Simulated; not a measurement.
**AlHO (singlet): correlated methods under varied settings at distance Al1–O2 = 1.797 Å**

Aim: run AlHO (singlet) at one geometry under a spread of methods and options, and see what each costs and gives.

The runs use an electronic-structure code, Gaussian basis; the settings change from run to run.

41 further runs of the same task are left out: 24 for a known fault of the program, 12 that didn't finish, 5 set aside as unsound or not needed.

### Step 1. The system

The geometry derives from a PBE0/def2-TZVP stationary point (not a proven minimum). One bond is set to the value named and the two fragments are kept rigid.

3 atoms, charge 0, spin multiplicity 1.

Atoms are counted from 1 here; the program's logs count them from 0.

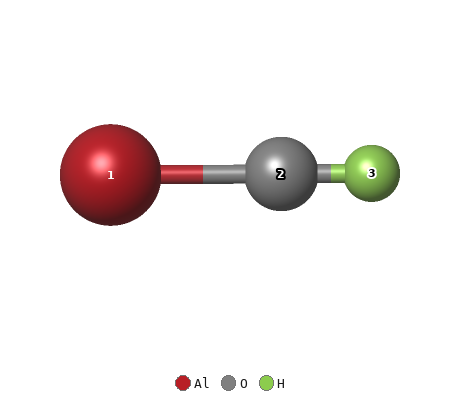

The structure; aluminium red, oxygen grey, hydrogen green; atoms are numbered from 1 in the order of the file.

### Step 2. CCSD on UHF/6-31G

Contents of in.yaml:

```yaml
crystal:
  periodic: [false, false, false]
  atoms:
    - {symbol: Al, position_ang: [0.000000, 0.000000, 1.514679]}
    - {symbol: O, position_ang: [0.000000, 0.000000, -0.282321]}
    - {symbol: H, position_ang: [0.000000, 0.000000, -1.232357]}
basis:
  gaussian: {orbitals: 6-31G}
magnetization: {spin_polarized: true, initial_magnetization: 0}
correlation: {method: ccsd, electrons: all}
accuracy: high
output: {forces: true}
```

Started as:

```bash
$ dft run in.yaml --threads 1 --pin off --events-out ev --progress --plain --max-ram 2393MiB
```

Output, shortened:

```text
Functional definition: HF
  name "HF"
  cite "Fock, Z. Phys. 61, 126 (1930) doi:10.1007/BF01340294"
  parent pbe
[...]
463 factors; integrals over basis functions are off by at most 3.7e-9 eV
[...]
mean field -8635.69321377 eV, -317.3558721229 hartree, gradient 3.1e-8 eV, S^2 0.000000; 2 other end points of the search recorded, 0 dependent functions left out
reference -8635.69321377 eV, -317.3558721229 hartree; 11, 11 occupied and 13, 13 virtual orbitals, 463 factors
second order -4.33383660 eV of doubles, -0.00000000 eV of singles
cycle   1  -4.36321421 eV  change   -2.9e-2 eV  update   9.6e-2
[...]
cycle  19  -4.65072022 eV  change    1.4e-9 eV  update   1.3e-9
[...]
Total energy: -8640.34393399 eV, -317.5267829387 hartree
Atom 0 at     0.000000     0.000000     1.514679 Å, force    -0.000000     0.000000    -1.797485 eV/Å
Atom 1 at     0.000000     0.000000    -0.282321 Å, force     0.000000     0.000000     2.390640 eV/Å
Atom 2 at     0.000000     0.000000    -1.232357 Å, force    -0.000000    -0.000000    -0.593155 eV/Å
Dipole moment:    -0.000000    -0.000000    -0.108158 e Å
```

It took 1.8 s on 1 thread of Arm Neoverse V1, shared host.

From the report: ⟨S²⟩ of the determinant 0.000 (pure singlet: 0.00); correlation -4.6507 eV; T1 0.016; largest double amplitude 0.10.

### Step 3. BCCD(T)/6-31G*

Contents of in.yaml:

```yaml
crystal:
  periodic: [false, false, false]
  atoms:
    - {symbol: Al, position_ang: [0.000000, 0.000000, 1.514679]}
    - {symbol: O, position_ang: [0.000000, 0.000000, -0.282321]}
    - {symbol: H, position_ang: [0.000000, 0.000000, -1.232357]}
basis:
  gaussian: {orbitals: "6-31G*"}
magnetization: {spin_polarized: false}
hamiltonian: {xc: {name: PBE0}, pseudopotentials: {relativity: none}}
correlation: {method: bccd_t, electrons: all}
output: {forces: true}
```

The command is unchanged.

Output, shortened:

```text
Functional definition: PBE0
  name "PBE0"
  cite "Adamo & Barone, J. Chem. Phys. 110, 6158 (1999) doi:10.1063/1.478522"
  cite "Perdew, Burke & Ernzerhof, Phys. Rev. Lett. 77, 3865 (1996) doi:10.1103/PhysRevLett.77.3865"
  parent pbe
[...]
322 factors; integrals over basis functions are off by at most 8.1e-4 eV
[...]
mean field -8654.94859263 eV, -318.0634942441 hartree, gradient 1.3e-6 eV, S^2 0.000000; 0 other end points of the search recorded, 0 dependent functions left out
reference -8635.94303620 eV, -317.3650529281 hartree; 11, 11 occupied and 25, 25 virtual orbitals, 322 factors
second order -6.92239973 eV of doubles, -0.20660898 eV of singles
cycle   1  -6.88184094 eV  change    2.4e-1 eV  update   1.1e-1
[...]
cycle   9  -7.22335317 eV  change   -5.5e-6 eV  update   4.8e-6
perturbative correction -0.17317071 eV, -0.0063639063 hartree
[...]
Total energy: -8643.33956008 eV, -317.6368701670 hartree
Atom 0 at     0.000000     0.000000     1.514679 Å, force    -0.000000    -0.000000    -2.358538 eV/Å
Atom 1 at     0.000000     0.000000    -0.282321 Å, force     0.000000    -0.000000     2.949615 eV/Å
Atom 2 at     0.000000     0.000000    -1.232357 Å, force     0.000000     0.000000    -0.591075 eV/Å
Dipole moment:     0.000000     0.000000    -0.169170 e Å
```

Run time: 2.4 s. Hardware: 1 thread of Arm Neoverse V1, shared host.

From the report: correlation -7.3965 eV; largest double amplitude 0.10.

### Step 4. CCSD(T) on UHF/cc-pVDZ

Contents of in.yaml:

```yaml
crystal:
  periodic: [false, false, false]
  atoms:
    - {symbol: Al, position_ang: [0.000000, 0.000000, 1.514679]}
    - {symbol: O, position_ang: [0.000000, 0.000000, -0.282321]}
    - {symbol: H, position_ang: [0.000000, 0.000000, -1.232357]}
basis:
  gaussian: {orbitals: cc-pVDZ}
magnetization: {spin_polarized: true, initial_magnetization: 0}
correlation: {method: ccsd_t, electrons: outside_noble_gas}
```

Launched as before.

Output, shortened:

```text
Functional definition: HF
  name "HF"
  cite "Fock, Z. Phys. 61, 126 (1930) doi:10.1007/BF01340294"
  parent pbe
[...]
353 factors; integrals over basis functions are off by at most 1.4e-3 eV
[...]
mean field -8636.92041526 eV, -317.4009709458 hartree, gradient 1.1e-6 eV, S^2 0.000000; 2 other end points of the search recorded, 0 dependent functions left out
6 core orbitals not correlated: weight in the atoms' cores, before any rotation towards them, 1.000 or more for the frozen orbitals, at most 0.000 for the correlated occupied ones
reference -8636.92041526 eV, -317.4009709458 hartree; 5, 5 occupied and 26, 26 virtual orbitals, 353 factors
second order -6.50530881 eV of doubles, -0.00000000 eV of singles
cycle   1  -6.62724890 eV  change   -1.2e-1 eV  update   9.3e-2
[...]
cycle  10  -6.94031647 eV  change    1.7e-6 eV  update   4.9e-6
perturbative correction -0.16575522 eV, -0.0060913918 hartree
Total energy: -8644.02648694 eV, -317.6621142634 hartree
```

Run time: 1.4 s. Hardware: 1 thread of Arm Neoverse V1, shared host.

From the report: ⟨S²⟩ of the determinant 0.000 (pure singlet: 0.00); correlation -7.1061 eV; T1 0.021; largest double amplitude 0.11.

### Step 5. CCSD(T) on UHF/6-31G

Changes to in.yaml since step 4:

```diff
@@ -7,4 +7,5 @@
 basis:
-  gaussian: {orbitals: cc-pVDZ}
+  gaussian: {orbitals: 6-31G}
 magnetization: {spin_polarized: true, initial_magnetization: 0}
-correlation: {method: ccsd_t, electrons: outside_noble_gas}
+correlation: {method: ccsd_t, electrons: all}
+output: {forces: true}
```

Launched as before.

Output, shortened:

```text
Functional definition: HF
  name "HF"
  cite "Fock, Z. Phys. 61, 126 (1930) doi:10.1007/BF01340294"
  parent pbe
[...]
245 factors; integrals over basis functions are off by at most 3.0e-4 eV
[...]
mean field -8635.69303346 eV, -317.3558654968 hartree, gradient 3.5e-6 eV, S^2 0.000000; 2 other end points of the search recorded, 0 dependent functions left out
reference -8635.69303346 eV, -317.3558654968 hartree; 11, 11 occupied and 13, 13 virtual orbitals, 245 factors
second order -4.33375155 eV of doubles, -0.00000000 eV of singles
cycle   1  -4.36315052 eV  change   -2.9e-2 eV  update   9.6e-2
[...]
cycle  12  -4.65066860 eV  change   -4.0e-7 eV  update   3.0e-7
perturbative correction -0.08466180 eV, -0.0031112638 hartree
[...]
Total energy: -8640.42836387 eV, -317.5298856794 hartree
Atom 0 at     0.000000     0.000000     1.514679 Å, force    -0.000000    -0.000000    -1.730847 eV/Å
Atom 1 at     0.000000     0.000000    -0.282321 Å, force    -0.000000     0.000000     2.412773 eV/Å
Atom 2 at     0.000000     0.000000    -1.232357 Å, force    -0.000000     0.000000    -0.681926 eV/Å
Dipole moment:     0.000000     0.000000    -0.127236 e Å
```

Run time: 1.4 s. Hardware: 1 thread of Arm Neoverse V1, shared host.

From the report: ⟨S²⟩ of the determinant 0.000 (pure singlet: 0.00); correlation -4.7353 eV; T1 0.016; largest double amplitude 0.10.

(Continued in part 2 of 2.)
